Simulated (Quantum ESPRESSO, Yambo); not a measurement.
Related calculations, starting from TiO2 (Anatase).

```xyz
6
Lattice="-1.8921 1.8921 4.7573 1.8921 -1.8921 4.7573 1.8921 1.8921 -4.7573" Properties=species:S:1:pos:R:3 pbc="T T T"
Ti    0.0000    0.0000    0.0000
Ti    0.0000    1.8921    2.3786
O     0.0000    0.0000    1.9800
O     0.0000    1.8921    4.3586
O     0.0000    1.8921    0.3987
O     0.0000    0.0000    7.5346
```

The cell and positions come from the Crystallography Open Database and are kept as given unless a step says otherwise.

Gaps on the mesh. One mesh (4×4×4), Godby-Needs plasmon pole, 178 bands in every cell; hydrostatic strain per length. Fractional positions are the same in all cells. Program: Yambo 5.3.0.

```tsv
run	strain (%)	PBE gap (eV)	G0W0 gap (eV)
-2 %	-2	2.324	3.886
+0 %	0	2.189	3.672
+1 %	1	2.120	3.561
```

Fit the last column against the strain by a straight line and predict the withheld run, -1 % (strain = -1). How good is the prediction?

Least squares: the means are x = -0.3333 and y = 3.706 eV; Σ(x − x̄)(y − ȳ) = -0.5034 and Σ(x − x̄)² = 4.667, so the slope is -0.1079.

G0W0: 3.670 −0.1079 x eV, with an r.m.s. residual of 0.001 eV. It predicts 3.778 eV; the run gave 3.780 eV, a miss of +0.002 eV, 1 % of the range of the series. The prediction is good.

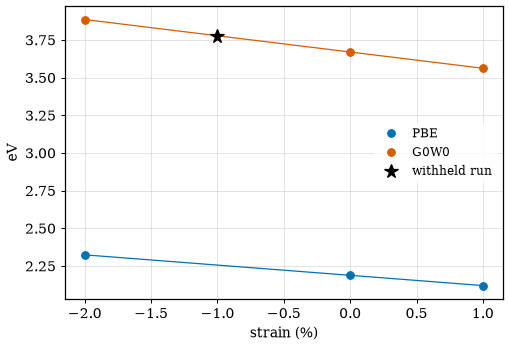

The fit and the withheld run.

At zero strain the slopes are −68 (PBE) and −108 (G0W0) meV per %. A change of 1 % in length is 3 % in volume, so the volume deformation potential of this gap is -3.60 eV in G0W0.

Limits: not at the basis limit.

Measured cost of this study's runs, whether or not they are used above (PBE, TiO2, 6 atoms, cutoff 76 Ry), on shared hosts:

| program | run | k-mesh | bands | hardware | runs | wall time |
| --- | --- | --- | --- | --- | --- | --- |
| Quantum ESPRESSO's pw.x | SCF | 8×8×8 | – | 4 MPI ranks of Arm Neoverse V1 | 4 | 1.9 to 2.3 min each |
| Quantum ESPRESSO's pw.x | states at fixed density | 4×4×4 | 178 | 4 MPI ranks of Arm Neoverse V1 | 4 | 45 to 49 s each |

Each time is that of one step. Some steps read the files of earlier runs, which need not all be listed here.

[Paths, hosts, dates, memory and timing lines, banners, echoed tables and standing remarks are left out of the program output.]

[Logs are printed without paths, hosts, clocks, repeated set-up lines and the standing remarks that a program may print on its own settings, such as how far it seeks lower states.]

[Runs of the session that timed out or met a known fault of the program may be left out.]

[Hosts, paths, dates, database ids (printed as entryN), source tags and the programs' standing remarks are cut or masked in the printed files.]

[This study's Quantum ESPRESSO runs used version 7.5.]
